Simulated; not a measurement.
# Single-point calculation of Ti$_{3}$Sn

- system: Ti$_{3}$Sn (8 atoms in the cell)
- method: DFT, PBE, plane waves, PAW, no spin polarisation

The structure derives from a Materials Project entry. Figures and captions count atoms from 1; the log counts them from 0 in places.

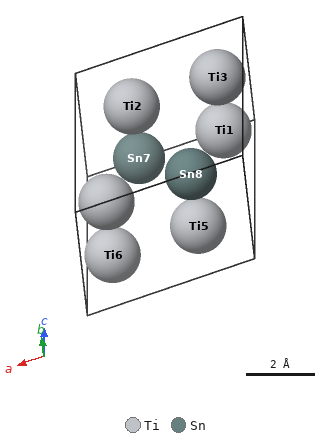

Fig. 1: The input geometry (spheres-only view of the cell of the calculation, seen at an oblique angle; atoms are numbered from 1 in the order of the input).

Key numbers:

```tsv
quantity	value
outcome	converged
space group (tolerance 0.01 Å)	P6₃/mmc (194)
electrons treated	100
free energy	−27039.0660 eV
Fermi energy	14.044 eV
gap on the k-point mesh	none (metallic)
pressure	0.00 GPa
largest force (length of the vector)	under 0.001 eV/Å
hardware	1 thread of Arm Neoverse N1, 16 GiB of memory available, shared host
wall time	6.3 min
peak memory	0.64 GiB
```

These settings are looser than, or depart from, a standard set-up, so the numbers are not reference values for this system. Results for this metal are sensitive to the k-point mesh. Warnings of the run: the cutoff is below the recommended one.

Input:
```yaml
crystal:
  lattice:
    - [5.8949972525, 0.0, 0.0]
    - [-2.9474986262, 5.105217376, 0.0]
    - [0.0, 0.0, 4.7709740807]
  atoms:
    - { symbol: Ti, position: [0.1626146428, 0.3252292857, 0.75] }
    - { symbol: Ti, position: [0.6747707143, 0.8373853572, 0.75] }
    - { symbol: Ti, position: [0.1626146428, 0.8373853572, 0.75] }
    - { symbol: Ti, position: [0.8373853572, 0.6747707143, 0.25] }
    - { symbol: Ti, position: [0.3252292857, 0.1626146428, 0.25] }
    - { symbol: Ti, position: [0.8373853572, 0.1626146428, 0.25] }
    - { symbol: Sn, position: [0.6666666667, 0.3333333333, 0.75] }
    - { symbol: Sn, position: [0.3333333333, 0.6666666667, 0.25] }
basis:
  ecutwfc: 240.0
kpoints:
  mp_grid: { grid: [9, 9, 8] }
  band_path:
    path:
      - [[0.0, 0.0, 0.0], [0.5, 0.0, 0.0], [0.33333333, 0.33333333, 0.0], [0.0, 0.0, 0.0], [0.0, 0.0, 0.5], [0.5, 0.0, 0.5], [0.33333333, 0.33333333, 0.5], [0.0, 0.0, 0.5]]
      - [[0.5, 0.0, 0.5], [0.5, 0.0, 0.0]]
      - [[0.33333333, 0.33333333, 0.5], [0.33333333, 0.33333333, 0.0]]
    npoints: 14
hamiltonian:
  xc: pbe
scf:
  occupations: { method: fermi_dirac, width: 0.15 }
  n_extra_bands: 20
output:
  forces: true
  stress: true
  eigenvalues: true
  populations: true
  dos: { projected: true, de: 0.02, nscf_kmesh: { grid: [14, 14, 12] } }
  bader: true
  write_density: true
  write_potential: true
  elf: true
  volumetric_format: npy
```

Run as:
```bash
dft run input.yaml --threads 1 --pin off --max-ram 2560MiB --backend cpu --events-out ev --progress --plain --runs-dir out
```

The program's output:
```
Warning: basis.ecutwfc = 240 eV is below the records' recommended 420 eV, and the density's cutoff is lower with it unless basis.ecutrho_ratio is high enough to keep the records' density cutoff: compare with a run at a higher cutoff
scf.n_extra_bands = 20 over 50 filled bands (N_el = 100.0): the run solves 70 bands
Engine: dft, aarch64-unknown-linux-gnu
Pseudopotentials: kind: paw
Pseudopotential: Ti, paw, valence charge 12, recommended cutoff 420 eV (normal), Ti.paw
Pseudopotential: Sn, paw, valence charge 14, recommended cutoff 420 eV (normal), Sn.paw
Functional definition: PBE
  parameter kappa = 0.804
  parameter beta = 0.06672455060314922
  exchange = pbe_x(kappa = kappa, mu = beta*pi^2/3)
  correlation = pbe_c(beta = beta)
Crystal: 8 atoms, lattice volume = 143.584 Å³
Basis set: ecut = 240 eV, 1231 PW (Γ), exchange–correlation on 60×60×50 points (8 copies of the dense FFT grid, shifted against one another)
Bands: 70, of which v1, the nominal top of the filled ones, is band 50 counted from 1 (49 counted from 0)
Symmetry: 24 space group operations
Space group: P63/mmc (ITA 194), of the structure as read, at distance tolerance 5.2e-5 Å
k-points: 60 of 648
Non-local potential: Ti, projectors of the file, l = 0: 3, l = 1: 2, l = 2: 3, l = 3: 1
Non-local potential: Sn, projectors of the file, l = 0: 2, l = 1: 2, l = 2: 2, l = 3: 2
PAW form: soft (Blöchl's): semilocal exchange-correlation on the pseudo side does not see the compensation charge
PAW one-centre angular grid: Ti, 590 points (default); XC on 64 Gauss nodes
PAW one-centre angular grid: Sn, 590 points (default); XC on 64 Gauss nodes
Initial density: superposition of atomic densities (neutral atoms: chi_scale 0, normalization atom), corrected by the library's trained network
Initial wavefunctions: pseudopotential atomic-orbital guess
Functional: x = pbe(κ = 0.804, μ = 0.2195149727645171), c = pbe(β = 0.06672455060314922)
SCF iter   1: F=—  HF=-27039.511638 eV  |F-HF|=—  |Δ(HF+E_count)|=         —  Δρ=2.93e-2  dr2=5.89e-1  ethr=1.77e-3  ⟨swp⟩=5.5  Hψ=16534  notcnv=0
preconditioner: auto → Kerker (q_TF=auto, 2.569 Å⁻¹)  [metal: Δε(μ)=0.008 eV  Ē_g=11.777 eV  σ=0.150 eV  W_gap=0.01  n_scr=44 (ndim 8)  ℏωp=22.3 eV  f_vac=0.000  D(μ)=9.22/eV (n_scr^D=94)]
SCF iter   2: F=—  HF=-27039.081035 eV  |F-HF|=—  |Δ(HF+E_count)|=   4.31e-1  Δρ=9.84e-3  dr2=3.35e-2  ethr=5.89e-4  ⟨swp⟩=2.0  Hψ=8910  notcnv=0
SCF iter   3: F=—  HF=-27039.067551 eV  |F-HF|=—  |Δ(HF+E_count)|=   1.35e-2  Δρ=3.25e-3  dr2=1.37e-2  ethr=3.35e-5  ⟨swp⟩=2.0  Hψ=8398  notcnv=0
SCF iter   4: F=—  HF=-27039.065955 eV  |F-HF|=—  |Δ(HF+E_count)|=   1.60e-3  Δρ=3.60e-4  dr2=9.19e-5  ethr=1.37e-5  ⟨swp⟩=2.0  Hψ=5063  notcnv=0
SCF iter   5: F=—  HF=-27039.066015 eV  |F-HF|=—  |Δ(HF+E_count)|=   6.00e-5  Δρ=8.31e-5  dr2=7.83e-6  ethr=9.19e-8  ⟨swp⟩=2.0  Hψ=7106  notcnv=0
SCF iter   6: F=—  HF=-27039.066011 eV  |F-HF|=—  |Δ(HF+E_count)|=   3.47e-6  Δρ=2.23e-5  dr2=1.26e-6  ethr=7.83e-9  ⟨swp⟩=2.0  Hψ=5822  notcnv=0
SCF iter   7: F=-27039.066011 eV  HF=-27039.066011 eV  |F-HF|=5.78e-8  |Δ(HF+E_count)|=   3.96e-7  Δρ=5.22e-6  dr2=6.93e-8  ethr=1.00e-10  ⟨swp⟩=6.1  Hψ=23887  notcnv=0
SCF 1 converged in 7 iterations: F = -27039.066011 eV  dr2 = 6.93e-8
  greatest PAW one-centre occupation: 1.034 electrons in one spin orbital (limit 2), on the Ti atom at site 3 (counted from 0), in its partial waves of l = 1
NSCF: frozen V_eff on 129 k-points
NSCF: frozen V_eff on 168 k-points
SCF converged after 7 iterations
Free energy (F): -27039.066011 eV
Harris-Foulkes:  -27039.066011 eV  (|F-HF|=5.78e-8)
Internal energy: -27038.315234 eV  (E = F + TS)
E sigma→0 (E₀):  -27038.690622 eV
Entropy (-TS):   -0.750776 eV (-93.847 meV/atom)
Fermi energy:    14.043506 eV
--- Per-component energies (eV) ---
  E_band       = -989.333032
  E_kinetic    = 2052.927996
  E_local      = -6071.079145  (includes V_loc(G=0)·N_el)
  E_nonlocal   = -20.411366
  E_hartree    = 2881.331977
  E_xc         = -1358.648410
  E_vxc        = -935.681337  (∫ρ·V_xc dr)
  E_paw        = -14571.644262  (= ΣΔE_a)
  E_vpaw       = -1777.776734  (= ΣTr[D̂ρ^β])
  E_aug_tail   = 0.012613  (compensation charges beyond the density's cutoff)
  E_ewald      = -9950.804636
  E_smearing   = -0.750776  (= −TS)
  E_closure    = -0.000000  (closes the sum)
  Σ components = -27039.066011   (vs F -27039.066011, Δ=0.00e0)
--- Forces (eV/Å), atoms counted from 1 ---
  atom   1  Ti     0.00000000     0.00007667     0.00000000
  atom   2  Ti    -0.00006640    -0.00003834     0.00000000
  atom   3  Ti     0.00006640    -0.00003834     0.00000000
  atom   4  Ti    -0.00000000    -0.00007667     0.00000000
  atom   5  Ti     0.00006640     0.00003834     0.00000000
  atom   6  Ti    -0.00006640     0.00003834     0.00000000
  atom   7  Sn    -0.00000000     0.00000000     0.00000000
  atom   8  Sn     0.00000000    -0.00000000     0.00000000
  max |Σ_I F_I| component: 8.10e-18 eV/Å
--- Stress (GPa, compression-positive) ---
        0.002224      -0.000000      -0.000000
       -0.000000       0.002224       0.000000
       -0.000000       0.000000      -0.007531
  P = ⅓ Tr σ = -0.0010 GPa (-0.010 kbar)
--- Band table (eV; the first three rows and the last of 60) ---
  k-point 0: bands = ["-43.2492", "-43.1749", "-43.1749", "-43.1669", "-43.1328", "-43.1328", "-19.5509", "-19.5401", "-19.4972", "-19.4972", "-19.4152", "-19.4152", "-19.3971", "-19.3311", "-19.3311", "-19.3142", "-19.2050", "-19.1662", "-19.1662", "-19.1234", "-19.1131", "-19.1131", "-19.0895", "-19.0895", "-7.2229", "-7.2229", "-7.2141", "-7.2141", "-7.1884", "-7.1884", "-7.1853", "-7.1841", "-7.1841", "-7.1591", "4.5514", "6.6897", "10.9894", "10.9894", "11.0552", "11.4450", "11.4450", "11.6564", "12.1609", "12.7934", "12.7934", "12.9065", "13.1235", "13.1289", "13.1289", "13.5425", "14.4438", "14.4919", "14.4919", "14.5414", "14.5414", "15.7459", "15.7459", "15.9373", "15.9373", "16.0245", "16.1440", "16.1440", "16.3916", "16.4280", "16.4280", "17.2584", "17.3960", "17.3960", "17.5326", "17.5446"]
  k-point 1: bands = ["-43.2457", "-43.1732", "-43.1732", "-43.1678", "-43.1343", "-43.1343", "-19.5277", "-19.4935", "-19.4912", "-19.4912", "-19.4196", "-19.4196", "-19.3778", "-19.3339", "-19.3339", "-19.2918", "-19.1929", "-19.1898", "-19.1898", "-19.1327", "-19.1033", "-19.1033", "-19.0754", "-19.0754", "-7.2111", "-7.2111", "-7.2044", "-7.2044", "-7.1968", "-7.1888", "-7.1888", "-7.1734", "-7.1725", "-7.1725", "4.6456", "6.6429", "10.9977", "11.0486", "11.0486", "11.3528", "11.5597", "11.5597", "12.0356", "12.8535", "12.8535", "12.9927", "12.9927", "13.1891", "13.2924", "13.6104", "14.4184", "14.4184", "14.5431", "14.5442", "14.5442", "15.7998", "15.7998", "15.8486", "15.8486", "15.9079", "16.2202", "16.2202", "16.3431", "16.3431", "16.3515", "17.2962", "17.3948", "17.4489", "17.4489", "17.5783"]
  k-point 2: bands = ["-43.2351", "-43.1768", "-43.1693", "-43.1693", "-43.1381", "-43.1381", "-19.5352", "-19.5249", "-19.5249", "-19.4862", "-19.4424", "-19.4424", "-19.3434", "-19.2828", "-19.2828", "-19.2642", "-19.2088", "-19.1861", "-19.1861", "-19.1549", "-19.0758", "-19.0758", "-19.0730", "-19.0730", "-7.2151", "-7.2151", "-7.1963", "-7.1963", "-7.1956", "-7.1904", "-7.1773", "-7.1773", "-7.1651", "-7.1651", "4.9160", "6.4878", "10.6688", "10.8201", "11.1885", "11.1885", "11.8692", "11.8692", "12.1361", "12.6831", "12.6831", "12.9890", "12.9890", "13.4352", "13.5276", "13.7981", "14.2666", "14.2666", "14.3937", "14.3937", "14.7827", "15.6599", "15.7208", "15.7208", "15.7390", "15.7390", "16.2079", "16.2112", "16.2112", "16.3860", "16.3860", "16.9189", "17.4041", "17.5738", "17.5738", "17.6070"]
  k-point 59: bands = ["-43.1883", "-43.1883", "-43.1732", "-43.1732", "-43.1542", "-43.1542", "-19.4878", "-19.4878", "-19.4657", "-19.4657", "-19.4086", "-19.4086", "-19.3205", "-19.3205", "-19.2380", "-19.2380", "-19.2288", "-19.2288", "-19.2234", "-19.2234", "-19.1903", "-19.1903", "-19.1114", "-19.1114", "-7.2043", "-7.2043", "-7.1950", "-7.1950", "-7.1932", "-7.1932", "-7.1919", "-7.1919", "-7.1814", "-7.1814", "6.3108", "6.3108", "9.4849", "9.4849", "10.4820", "10.4820", "12.1759", "12.1759", "12.2289", "12.2289", "13.3212", "13.3212", "13.5149", "13.5149", "13.7692", "13.7692", "14.3199", "14.3199", "14.6258", "14.6258", "14.7532", "14.7532", "15.6092", "15.6092", "15.6933", "15.6933", "16.0725", "16.0725", "16.2901", "16.2901", "16.4329", "16.4329", "16.7943", "16.7943", "17.1349", "17.1349"]
--- Löwdin populations: 8 sites ---
  site symbol       q [e]
     0     Ti     11.6880
     1     Ti     11.6880
     2     Ti     11.6880
     3     Ti     11.6880
     4     Ti     11.6880
     5     Ti     11.6880
     6     Sn     14.6169
     7     Sn     14.6169
  spilling = 0.006380 (of n_electrons = 100.000000)
--- Bader charges: 8 sites ---
  site symbol  charge [e]  shift [e] shared [e]
     0     Ti      0.8291     0.0018     0.7775
     1     Ti      0.8291     0.0018     0.7775
     2     Ti      0.8305     0.0018     0.7778
     3     Ti      0.8291     0.0018     0.7775
     4     Ti      0.8291     0.0018     0.7775
     5     Ti      0.8305     0.0018     0.7778
     6     Sn     -2.3254     0.0053    -2.3327
     7     Sn     -2.3254     0.0053    -2.3328
  maxima off the nuclei: 12, with 0.3265 electrons
  on the straight line to a nucleus their density falls by 2.0e-4 to 6.6e-3 of itself; PAW files or a low cutoff
  can make one that falls by little (a run on other files and one at a higher cutoff tell): if they did, read the shared
  charge, to which what the maxima have on the atom's side is counted
  estimated error of the sums over rays = 9.2e-4 e
```

File bader_charges.tsv:
```
# site	symbol	x_ang	y_ang	z_ang	partial_charge_e	electrons	volume_ang3	relative_density_drop	shared_charge_e	partial_wave_shift_e
# quadrature_error_electrons = 9.2e-4
0	Ti	0.0000	1.6604	3.5782	0.82909	21.17091	13.03	-	0.77749	0.00178
1	Ti	1.5096	4.2750	3.5782	0.82907	21.17093	13.03	-	0.77747	0.00178
2	Ti	-1.5096	4.2750	3.5782	0.83053	21.16947	13.02	-	0.77782	0.00177
3	Ti	2.9475	3.4449	1.1927	0.82906	21.17094	13.03	-	0.77746	0.00178
4	Ti	1.4379	0.8302	1.1927	0.82908	21.17092	13.03	-	0.77748	0.00178
5	Ti	4.4571	0.8302	1.1927	0.83051	21.16949	13.02	-	0.77780	0.00177
6	Sn	2.9475	1.7017	3.5782	-2.32537	52.32537	31.82	-	-2.33273	0.00532
7	Sn	0.0000	3.4035	1.1927	-2.32544	52.32544	31.82	-	-2.33280	0.00532
-	-	0.3684	3.1908	3.5787	-0.04065	0.04065	0.22	2.76e-4	-	-
-	-	2.5791	1.9144	1.1923	-0.04066	0.04066	0.22	2.76e-4	-	-
-	-	-0.3694	3.1881	3.5787	-0.04204	0.04204	0.23	3.08e-4	-	-
-	-	0.0000	0.0000	4.1134	-0.00516	0.00516	0.03	2.00e-4	-	-
-	-	0.0000	0.0000	3.0436	-0.00516	0.00516	0.03	2.00e-4	-	-
-	-	0.0000	3.4035	3.5790	-0.02821	0.02821	0.14	6.62e-3	-	-
-	-	0.0018	3.8310	3.5787	-0.04205	0.04205	0.23	3.08e-4	-	-
-	-	3.3169	1.9171	1.1923	-0.04205	0.04205	0.23	3.08e-4	-	-
-	-	2.9475	5.1052	1.7274	-0.00516	0.00516	0.03	2.00e-4	-	-
-	-	2.9475	5.1052	0.6576	-0.00516	0.00516	0.03	2.00e-4	-	-
-	-	2.9475	1.7017	1.1919	-0.02820	0.02820	0.14	6.62e-3	-	-
-	-	2.9457	1.2742	1.1923	-0.04204	0.04204	0.23	3.08e-4	-	-
```
